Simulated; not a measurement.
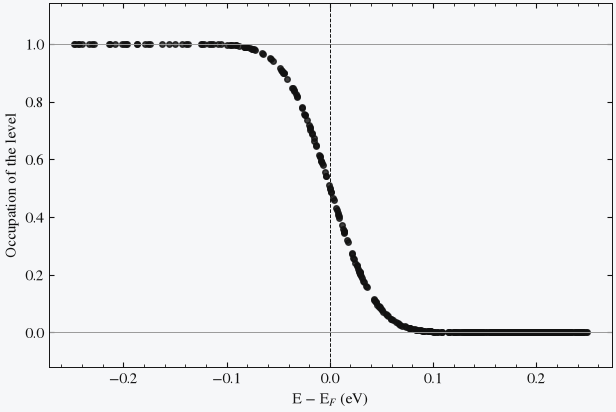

Occupations of the one-electron levels of the k mesh against their energy, from a run on CeAl₃Cu, space group I4mm, 5 atoms in the cell, with the program.

Q: Which smearing scheme was used (Fermi-Dirac, Gaussian, Methfessel-Paxton or cold), and about what width?

A: Gaussian smearing with a width of 0.05 eV. The occupations stay between 0 and 1 and die off fast, as an error function; the slope at the Fermi level is 1/(√π × width).

The run behind this (5 atoms in its input) needed 40 s of wall time on 4 threads of Arm Neoverse V2, with a peak memory of 0.79 GiB. The host was shared with other jobs. The program was a development build.
